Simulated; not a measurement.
**The antisite P_Al in AlP (F-43m) at charge +1**

How does the lattice of AlP (F-43m) respond to P_Al at charge +1, and which states lie at the filling edge? The model is a cell of 64 host atoms with 1 Al taken out and 1 P put in.

Method: plane-wave PAW DFT, LDA; relaxation and single points of a defect supercell at fixed charge in a uniform background.

### Step 1. Set-up

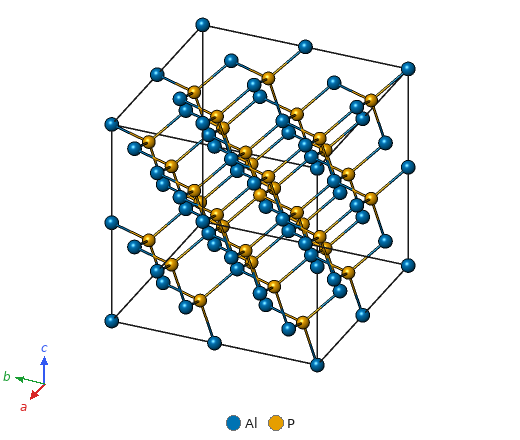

The starting structure, seen from a free direction (aluminium blue, phosphorus orange). Bonds to atoms that aren't drawn are left out. Some periodic images of atoms are drawn too.

The cell holds 64 atoms: 31 Al and 33 P. Cell: a = 10.868 Å, b = 10.868 Å, c = 10.868 Å, α = 90.0°, β = 90.0°, γ = 90.0°. It derives from AlP (space group F-43m). Nearest the centre at fractional (0.500, 0.500, 0.500): P57 at 0.00 Å, P8 at 2.35 Å, P46 at 2.35 Å, P31 at 2.35 Å, P53 at 2.35 Å, Al58 at 3.84 Å, Al60 at 3.84 Å, Al59 at 3.84 Å. The cell carries charge +1.

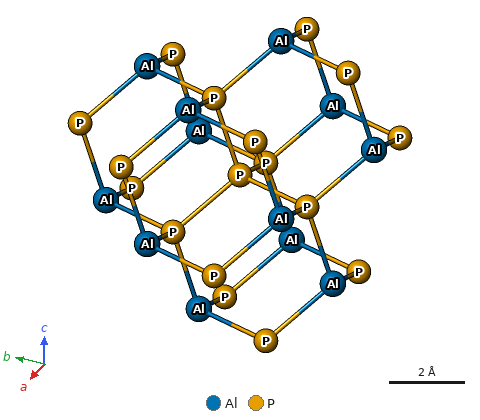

The atoms within 5 Å of the centre.

As a file:

```xyz
64
Lattice="10.8676 0.0000 0.0000 0.0000 0.0000 -10.8676 0.0000 10.8676 0.0000" Properties=species:S:1:pos:R:3 pbc="T T T"
Al    0.0000    0.0000    0.0000
Al    0.0000    2.7169   -2.7169
Al    2.7169    2.7169    0.0000
Al    2.7169    0.0000   -2.7169
P     1.3585    4.0754   -1.3585
P     1.3585    1.3585   -4.0754
P     4.0754    1.3585   -1.3585
P     4.0754    4.0754   -4.0754
Al    0.0000    5.4338    0.0000
Al    0.0000    8.1507   -2.7169
Al    2.7169    8.1507    0.0000
Al    2.7169    5.4338   -2.7169
P     1.3585    9.5092   -1.3585
P     1.3585    6.7923   -4.0754
P     4.0754    6.7923   -1.3585
P     4.0754    9.5092   -4.0754
Al    0.0000    0.0000   -5.4338
Al    0.0000    2.7169   -8.1507
Al    2.7169    2.7169   -5.4338
Al    2.7169    0.0000   -8.1507
P     1.3585    4.0754   -6.7923
P     1.3585    1.3585   -9.5092
P     4.0754    1.3585   -6.7923
P     4.0754    4.0754   -9.5092
Al    0.0000    5.4338   -5.4338
Al    0.0000    8.1507   -8.1507
Al    2.7169    8.1507   -5.4338
Al    2.7169    5.4338   -8.1507
P     1.3585    9.5092   -6.7923
P     1.3585    6.7923   -9.5092
P     4.0754    6.7923   -6.7923
P     4.0754    9.5092   -9.5092
Al    5.4338    0.0000    0.0000
Al    5.4338    2.7169   -2.7169
Al    8.1507    2.7169    0.0000
Al    8.1507    0.0000   -2.7169
P     6.7923    4.0754   -1.3585
P     6.7923    1.3585   -4.0754
P     9.5092    1.3585   -1.3585
P     9.5092    4.0754   -4.0754
Al    5.4338    5.4338    0.0000
Al    5.4338    8.1507   -2.7169
Al    8.1507    8.1507    0.0000
Al    8.1507    5.4338   -2.7169
P     6.7923    9.5092   -1.3585
P     6.7923    6.7923   -4.0754
P     9.5092    6.7923   -1.3585
P     9.5092    9.5092   -4.0754
Al    5.4338    0.0000   -5.4338
Al    5.4338    2.7169   -8.1507
Al    8.1507    2.7169   -5.4338
Al    8.1507    0.0000   -8.1507
P     6.7923    4.0754   -6.7923
P     6.7923    1.3585   -9.5092
P     9.5092    1.3585   -6.7923
P     9.5092    4.0754   -9.5092
P     5.4338    5.4338   -5.4338
Al    5.4338    8.1507   -8.1507
Al    8.1507    8.1507   -5.4338
Al    8.1507    5.4338   -8.1507
P     6.7923    9.5092   -6.7923
P     6.7923    6.7923   -9.5092
P     9.5092    6.7923   -6.7923
P     9.5092    9.5092   -9.5092
```

Screening for the image-charge correction: ε∞ = 8.31, ε0 = 10.54, computed on the host (DFPT, PBEsol, on the r2SCAN cell), and a cell off the functional's own equilibrium shifts the ionic part.

The cell's shortest repeat is 10.9 Å.

The total moment is held at 1 μB.

### Step 2. Relaxing the atoms, LDA

Each atom starts 0.05 Å or so off its site in a random direction: a symmetric start keeps its symmetry, and would miss off-centre moves and Jahn–Teller distortions. Forces are taken at the zone centre alone. The cell holds 1 electron fewer than the neutral one, with a uniform background that keeps it neutral on the whole. The electron count is odd, so at least one spin is unpaired; this run locks the moment at 1 μB.

qp1_M1.relax_smeared/input.yaml

```yaml
crystal:
  lattice:
    - [5.43381788, 0.0, 0.0]
    - [0.0, 0.0, -5.43381788]
    - [0.0, 5.43381788, 0.0]
  atoms:
    - { symbol: Al, position: [0.0, 0.0, 0.0] }
    - { symbol: Al, position: [0.0, 0.5, 0.5] }
    - { symbol: Al, position: [0.5, 0.0, 0.5] }
    - { symbol: Al, position: [0.5, 0.5, 0.0] }
    - { symbol: P, position: [0.25, 0.25, 0.75] }
    - { symbol: P, position: [0.25, 0.75, 0.25] }
    - { symbol: P, position: [0.75, 0.25, 0.25] }
    - { symbol: P, position: [0.75, 0.75, 0.75] }
  supercell: [2, 2, 2]
  defects: [{ substitution: { at: 56, symbol: P } }]
total_charge: 1
basis:
  ecutwfc: 420
  xc_grid: 2
hamiltonian:
  xc: lda
kpoints:
  mp_grid: { grid: [1, 1, 1] }
magnetization:
  spin_polarized: true
  initial_magnetization: 1
  spin_locking: { lock_magnetization: hard }
scf:
  occupations: { method: fermi_dirac, width: 0.01 }
  max_iter: 60
output:
  forces: true
  charged_corrections: { epsilon: 8.31, static_epsilon: 10.54 }
relax:
  f_tol: 0.01
  max_steps: 80
  random_displacement: { amplitude: 0.05, seed: 7520 }
checkpoint:
  write: "../qp1_M1.relax_smeared.run"
  compress: false
  write_wavefunctions: true
  write_every: 100000
```

Started as:

```sh
> dft run input.yaml --threads 4 --pin off --max-ram 9420MiB --backend cpu --events-out ev --progress --plain --runs-dir out
```

Numbers of over 12 decimals in the logs are rounded to 6 here.

Log:

```text
[... repeated set-up lines and file paths are left out, and long positions are rounded to six places ...]
Engine: dft, aarch64-unknown-linux-gnu
Pseudopotentials: kind: paw
Pseudopotential: Al, paw, valence charge 3, recommended cutoff 420 eV (normal), Al.paw
Pseudopotential: P, paw, valence charge 5, recommended cutoff 420 eV (normal), P.paw
Functional definition: SPW92
  exchange = slater_x
  correlation = pw_c
Crystal: 64 atoms, lattice volume = 1283.528 Å³
Basis set: ecut = 420 eV, 25173 PW (Γ), exchange–correlation on 150×150×150 points (8 copies of the dense FFT grid, shifted against one another)
Bands: 193, of which v1, the nominal top of the filled ones, is band 129 counted from 1 (128 counted from 0)
Symmetry: 1 space group operations
k-points: 1
Non-local potential: Al, projectors of the file, l = 0: 2, l = 1: 2, l = 2: 1
Non-local potential: P, projectors of the file, l = 0: 2, l = 1: 2, l = 2: 2
PAW form: soft (Blöchl's): semilocal exchange-correlation on the pseudo side does not see the compensation charge
PAW frozen core: Al, regenerated for the run's functional, and the local potential with it (the file was generated under x = pbe(κ = 0.804, μ = 0.219515), c = pbe(β = 0.066725))
PAW frozen core: P, regenerated for the run's functional, and the local potential with it (the file was generated under x = pbe(κ = 0.804, μ = 0.219515), c = pbe(β = 0.066725))
PAW one-centre angular grid: Al, 110 points (default); XC on 64 Gauss nodes
PAW one-centre angular grid: P, 110 points (default); XC on 64 Gauss nodes
Initial density: superposition of atomic densities (chi_scale 0.1, normalization cell)
Starting moments: Σ|m| = 1 μB on 64 of 64 sites
Initial wavefunctions: pseudopotential atomic-orbital guess
Functional: x = slater, c = lda
SCF iter   1: F=—  HF=-39909.892805 eV  |F-HF|=—  |Δ(HF+E_count)|=         —  Δρ=2.54e-2 (↑2.49e-2 ↓2.54e-2)  dr2=4.80e1  dr2_m=2.12e-2  M=1.000 μB ∫|m|=1.002 μB  β_m=0.30  ethr=3.10e-3  ⟨swp⟩=9.0  Hψ=2134  notcnv=0  defer=67
preconditioner: auto → Resta (q_TF=auto, 2.087 Å⁻¹)  ε∞=4.5  [insulator: Δε(μ)=0.474 eV  Ē_g=8.892 eV  σ=0.010 eV  W_gap=1.00  n_scr=202 (ndim 8)  ℏωp=16.6 eV  f_vac=0.000  D(μ)=0.00/eV (n_scr^D=0)  ε∞_Penn≈4.5]
spin=Collinear: Resta preconditioning applied to the charge; magnetization (m = ρ↑ − ρ↓) channel mixes plain (no charge-response kernel on spin).
SCF iter   2: F=—  HF=-39900.335008 eV  |F-HF|=—  |Δ(HF+E_count)|=    9.56e0  Δρ=1.76e-2 (↑1.73e-2 ↓1.76e-2)  dr2=2.10e1  dr2_m=1.15e-2  M=1.000 μB ∫|m|=1.006 μB  β_m=0.59  ethr=3.10e-3  ⟨swp⟩=2.0  Hψ=648  notcnv=0  defer=116
SCF iter   3: F=—  HF=-39893.378709 eV  |F-HF|=—  |Δ(HF+E_count)|=    6.96e0  Δρ=3.01e-3 (↑2.98e-3 ↓3.01e-3)  dr2=4.41e-1  dr2_m=2.14e-4  M=1.000 μB ∫|m|=1.040 μB  β_m=0.72  ethr=3.10e-3  ⟨swp⟩=3.5  Hψ=553  notcnv=0  defer=116
SCF iter   4: F=—  HF=-39893.284706 eV  |F-HF|=—  |Δ(HF+E_count)|=   9.40e-2  Δρ=5.58e-4 (↑5.54e-4 ↓5.58e-4)  dr2=2.54e-2  dr2_m=2.67e-6  M=1.000 μB ∫|m|=1.049 μB  β_m=0.76  ethr=1.72e-4  ⟨swp⟩=2.5  Hψ=609  notcnv=0  defer=116
SCF iter   5: F=—  HF=-39893.288505 eV  |F-HF|=—  |Δ(HF+E_count)|=   3.80e-3  Δρ=2.27e-4 (↑2.27e-4 ↓2.26e-4)  dr2=2.29e-3  dr2_m=6.79e-7  M=1.000 μB ∫|m|=1.052 μB  β_m=0.88  ethr=9.90e-6  ⟨swp⟩=3.0  Hψ=553  notcnv=0  defer=116
SCF iter   6: F=—  HF=-39893.288701 eV  |F-HF|=—  |Δ(HF+E_count)|=   1.96e-4  Δρ=3.05e-5 (↑3.05e-5 ↓3.03e-5)  dr2=1.31e-4  dr2_m=1.43e-7  M=1.000 μB ∫|m|=1.052 μB  β_m=0.90  ethr=8.91e-7  ⟨swp⟩=2.5  Hψ=426  notcnv=0  defer=116
SCF iter   7: F=—  HF=-39893.288703 eV  |F-HF|=—  |Δ(HF+E_count)|=   1.54e-6  Δρ=1.06e-5 (↑1.06e-5 ↓9.87e-6)  dr2=1.43e-5  dr2_m=3.26e-8  M=1.000 μB ∫|m|=1.052 μB  β_m=0.84  ethr=5.08e-8  ⟨swp⟩=2.0  Hψ=527  notcnv=0  defer=116
SCF iter   8: F=-39893.288700 eV  HF=-39893.288701 eV  |F-HF|=4.75e-7  |Δ(HF+E_count)|=   2.06e-6  Δρ=3.59e-6 (↑3.59e-6 ↓3.37e-6)  dr2=1.04e-6  dr2_m=2.49e-9  M=1.000 μB ∫|m|=1.052 μB  ethr=9.73e-10  ⟨swp⟩=5.0  Hψ=1198  notcnv=0
SCF 1 converged in 8 iterations: F = -39893.288700 eV  dr2 = 1.04e-6
  greatest PAW one-centre occupation: 0.864 electrons in one spin orbital (limit 2), on the P atom at site 56 (counted from 0), in its partial waves of l = 0
relax step   1: F+E_penalty+E_count = -39893.28870034 eV  Δ(F+E_penalty+E_count) = +0.000e0 eV  max|allowed force component| = 1.025e0 eV/Å  Δτ_max = 0.0000 Å  (8 SCF iters, dr2 threshold 2.50e-6 eV, accepted)
[... the SCF cycles and remarks between the steps are left out from here to the last step ...]
relax step   2: F+E_penalty+E_count = -39894.24153881 eV  Δ(F+E_penalty+E_count) = -9.528e-1 eV  max|allowed force component| = 4.216e-1 eV/Å  Δτ_max = 0.0659 Å  (6 SCF iters, dr2 threshold 6.57e-5 eV, accepted)
relax step   3: F+E_penalty+E_count = -39894.39171712 eV  Δ(F+E_penalty+E_count) = -1.502e-1 eV  max|allowed force component| = 2.339e-2 eV/Å  Δτ_max = 0.0581 Å  (5 SCF iters, dr2 threshold 1.11e-5 eV, accepted)
SCF iter   1: F=—  HF=-39894.392825 eV  |F-HF|=—  |Δ(HF+E_count)|=         —  Δρ=8.20e-5 (↑8.16e-5 ↓8.20e-5)  dr2=3.53e-4  dr2_m=2.63e-6  M=1.000 μB ∫|m|=1.053 μB  β_m=0.30  ethr=2.39e-6  ⟨swp⟩=5.0  Hψ=912  notcnv=0  defer=116
SCF iter   2: F=—  HF=-39894.392780 eV  |F-HF|=—  |Δ(HF+E_count)|=   4.50e-5  Δρ=5.97e-5 (↑5.92e-5 ↓5.97e-5)  dr2=1.78e-4  dr2_m=1.29e-6  M=1.000 μB ∫|m|=1.053 μB  β_m=0.65  ethr=1.37e-7  ⟨swp⟩=2.0  Hψ=584  notcnv=0  defer=116
SCF iter   3: F=—  HF=-39894.392722 eV  |F-HF|=—  |Δ(HF+E_count)|=   5.81e-5  Δρ=6.93e-6 (↑6.93e-6 ↓6.69e-6)  dr2=3.04e-6  dr2_m=1.44e-8  M=1.000 μB ∫|m|=1.053 μB  β_m=0.76  ethr=6.91e-8  ⟨swp⟩=2.5  Hψ=471  notcnv=0  defer=116
SCF iter   4: F=—  HF=-39894.392129 eV  |F-HF|=—  |Δ(HF+E_count)|=   5.93e-4  Δρ=2.10e-6 (↑2.00e-6 ↓2.10e-6)  dr2=3.41e-7  dr2_m=1.43e-9  M=1.000 μB ∫|m|=1.053 μB  β_m=0.77  ethr=1.18e-9  ⟨swp⟩=2.5  Hψ=528  notcnv=0  defer=116
SCF iter   5: F=-39894.392129 eV  HF=-39894.392129 eV  |F-HF|=5.98e-9  |Δ(HF+E_count)|=   4.19e-8  Δρ=4.97e-7 (↑4.97e-7 ↓4.81e-7)  dr2=2.09e-8  dr2_m=7.10e-11  M=1.000 μB ∫|m|=1.053 μB  ethr=3.89e-11  ⟨swp⟩=5.0  Hψ=1144  notcnv=0
SCF 4 converged in 5 iterations: F = -39894.392129 eV  dr2 = 2.09e-8
relax step   4: F+E_penalty+E_count = -39894.39212898 eV  Δ(F+E_penalty+E_count) = -4.119e-4 eV  max|allowed force component| = 3.615e-3 eV/Å  Δτ_max = 0.0045 Å  (5 SCF iters, accepted)
NSCF: frozen V_eff on 1 k-points
the band table was solved once a step of the walk had ended and its energy, with any forces and stress, was formed, with the checks that follow a solve (2507 applications of the Hamiltonian). They found nothing against the state; [...]
SCF converged after 5 iterations
Magnetization: 1.0000 μB (129.0000 up, 128.0000 down)
Absolute magnetization: 1.0551 μB (∫|ρ↑−ρ↓|, with the PAW one-centre terms)
Spin contamination: 0.0005 ħ² per cell (⟨S²⟩ above its minimum at these occupations)
Per-site moments (μB) at R_I (Å): [(7.795426012977602e-5, 0.970588), (0.000186651, 0.969698), (0.000187063, 0.969735), [... 61 left out ...]
Free energy (F): -39894.392129 eV
Harris-Foulkes:  -39894.392129 eV  (|F-HF|=5.98e-9)
Internal energy: -39894.392129 eV  (E = F + TS)
E sigma→0 (E₀):  -39894.392129 eV
Fermi energy:    6.003052 (↑ 6.139195, ↓ 5.568916) eV
--- Per-component energies (eV) ---
  E_band       = 132.521724
  E_kinetic    = 3069.803501
  E_local      = -2767.012584  (includes V_loc(G=0)·N_el)
  E_nonlocal   = 1513.583638
  E_hartree    = 820.774609
  E_xc         = -3242.946074
  E_vxc        = -2922.683865  (∫ρ·V_xc dr)
  E_paw        = -31570.293055  (= ΣΔE_a)
  E_vpaw       = -402.718242  (= ΣTr[D̂ρ^β])
  E_aug_tail   = -0.000014  (compensation charges beyond the density's cutoff)
  E_ewald      = -7723.901962
  E_core_change = 5.599812  (= ΣΔE_core)
  E_smearing   = -0.000000  (= −TS)
  E_closure    = 0.000000  (closes the sum)
  E_deformation_potential = 12.281247  (in the stress; not in F)
  Σ components = -39894.392129   (vs F -39894.392129, Δ=0.00e0)
--- Forces (eV/Å), atoms counted from 1 ---
  atom   1  Al     0.00009705    -0.00051367    -0.00008770
  atom   2  Al    -0.00022879     0.00002290     0.00085130
  [... 5 atoms left out ...]
  atom   8  P     -0.00166693     0.00110417    -0.00113826
  [... 3 atoms left out ...]
  atom  12  Al    -0.00058348    -0.00112003     0.00014585
  [... 6 atoms left out ...]
  atom  19  Al     0.00011212     0.00021302     0.00084207
  [... 7 atoms left out ...]
  atom  27  Al    -0.00146316     0.00076267     0.00247838
  [... 3 atoms left out ...]
  atom  31  P      0.00361449    -0.00177018     0.00101046
  [... 10 atoms left out ...]
  atom  42  Al     0.00132999     0.00022455     0.00009370
  [... 1 atom left out ...]
  atom  44  Al     0.00110822     0.00074433     0.00076982
  [... 1 atom left out ...]
  atom  46  P     -0.00268652     0.00133945    -0.00275359
  [... 6 atoms left out ...]
  atom  53  P     -0.00051569     0.00046019    -0.00178352
  [... 3 atoms left out ...]
  atom  57  P      0.00093918    -0.00002072     0.00059182
  [... 7 atoms left out ...]
  max |Σ_I F_I| component: 1.47e-5 eV/Å
--- Charged-cell corrections in eV (Makov–Payne, q = +1.000 e, ε = 10.540) ---
  F (periodic)     = -39894.392129  (uncorrected; the corrections below are reported, never added to it)
  E_corr1          = +0.178341  (monopole, q²α_M/2εL)
  F Makov-Payne    = -39894.213788  (F + E_corr1; no measured alignment; for a localised charge, not one spread in a band: unchecked)
  no potential alignment in this run, which stands beside a crystal: run the host's input off dft write-host-input, and read the two finished runs by dft place-levels (neither reads a slab, a wire or a sheet, whose cell leaves a vacuum)
--- Band table (eV) ---
  k-point 0 ↑: bands = ["-7.9884", "-6.3431", "-5.7286", "-5.7283", [... 185 left out ...] "10.9174", "10.9180", "10.9183", "11.0415"]
  k-point 0 ↓: bands = ["-7.8681", "-6.3339", "-5.6891", "-5.6890", [... 185 left out ...] "10.9397", "10.9404", "10.9406", "11.0530"]
--- Relaxed structure (4 steps of the walk, 4 accepted, 0 SCFs on fresh bases) ---
  F+E_penalty+E_count = -39894.39212898 eV   max|allowed force component| = 3.615e-3 eV/Å
  atoms:
    - { symbol: Al, position: [-7.93227283211723e-5, 2.761230622093344e-5, 0.000236] }
    - { symbol: Al, position: [0.000510, 0.249772, 0.249956] }
    [... 5 atoms left out ...]
    - { symbol: P, position: [0.378234, 0.378271, 0.378476] }
    [... 3 atoms left out ...]
    - { symbol: Al, position: [0.249951, 0.250013, 0.503046] }
    [... 6 atoms left out ...]
    - { symbol: Al, position: [0.249923, 0.502831, 0.250225] }
    [... 7 atoms left out ...]
    - { symbol: Al, position: [0.249882, 0.497300, 0.750272] }
    [... 3 atoms left out ...]
    - { symbol: P, position: [0.378084, 0.621866, 0.622062] }
    [... 10 atoms left out ...]
    - { symbol: Al, position: [0.497132, 0.249998, 0.750247] }
    [... 1 atom left out ...]
    - { symbol: Al, position: [0.749949, 0.250001, 0.497405] }
    [... 1 atom left out ...]
    - { symbol: P, position: [0.621721, 0.378224, 0.621968] }
    [... 6 atoms left out ...]
    - { symbol: P, position: [0.621684, 0.621750, 0.378462] }
    [... 3 atoms left out ...]
    - { symbol: P, position: [0.499911, 0.500048, 0.500270] }
    [... 7 atoms left out ...]
```

The job ended after 45 s (4 threads of Arm Neoverse V1, shared host; peak memory 1.6 GiB; 2.9 min of CPU time).

Relaxation path:

```csv
step,energy less that of the first step (eV),largest force component (eV/Å)
1,0.0000,1.0249
2,-0.9528,0.4216
3,-1.1030,0.0234
4,-1.1034,0.0036
```

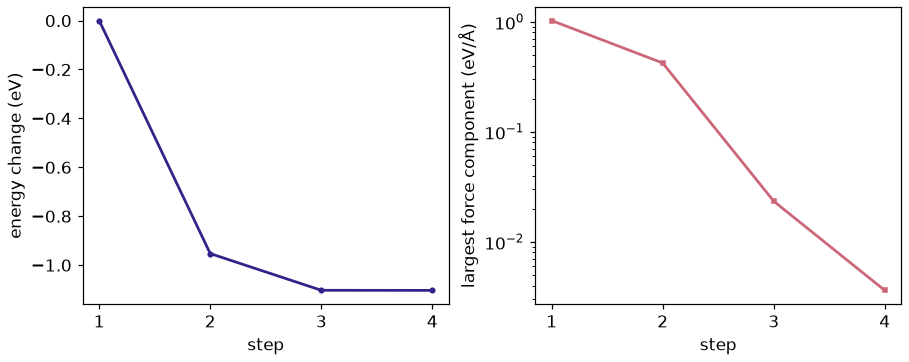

Energy and largest force along the relaxation.

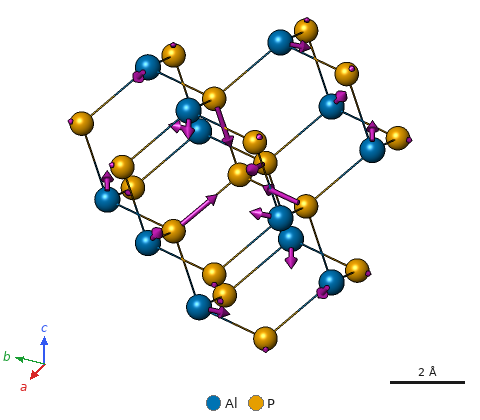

Displacements in the relaxation from the typed sites near the centre, exaggerated, the mean shift taken out; the longest in the cell stands for 0.06 Å.

The atoms that moved most (Å, from the sites as typed, ahead of the random displacement, the mean shift of all atoms taken out):

```csv
atom,dx,dy,dz,length
P8,0.036,0.035,-0.035,0.061
P53,-0.035,0.035,0.036,0.061
P46,-0.035,-0.036,-0.035,0.061
P31,0.034,-0.034,0.034,0.060
Al34,0.031,0.000,0.000,0.031
Al44,0.000,-0.031,0.000,0.031
Al12,0.000,0.031,0.000,0.031
Al42,-0.030,0.000,0.000,0.030
```

The largest force component ends at 0.0036 eV/Å, within the tolerance of 0.01 eV/Å. The energy fell by 1.10 eV, counted from the randomly displaced start.

Neighbours of P57 at the end:

```csv
atom,distance (Å)
P8,2.292
P53,2.292
P46,2.292
P31,2.293
Al12,3.842
Al42,3.843
Al27,3.843
Al59,3.843
Al19,3.843
Al60,3.843
Al58,3.843
Al50,3.843
Al28,3.843
Al44,3.843
Al34,3.843
Al51,3.843
```

(Part 1 of 2 ends here.)

[Logs are printed without paths, hosts, clocks, repeated set-up lines and the standing remarks that a program may print on its own settings, such as how far it seeks lower states.]

[Hosts, paths, dates, database ids (printed as entryN), source tags and the programs' standing remarks are cut or masked in the printed files.]

[A defect's name tells the site on which it was built; relaxed atoms can leave that site.]

[For some hosts the program warned that the k-mesh of the response run may be too coarse for force constants and the static dielectric constant; such warnings are not shown here.]
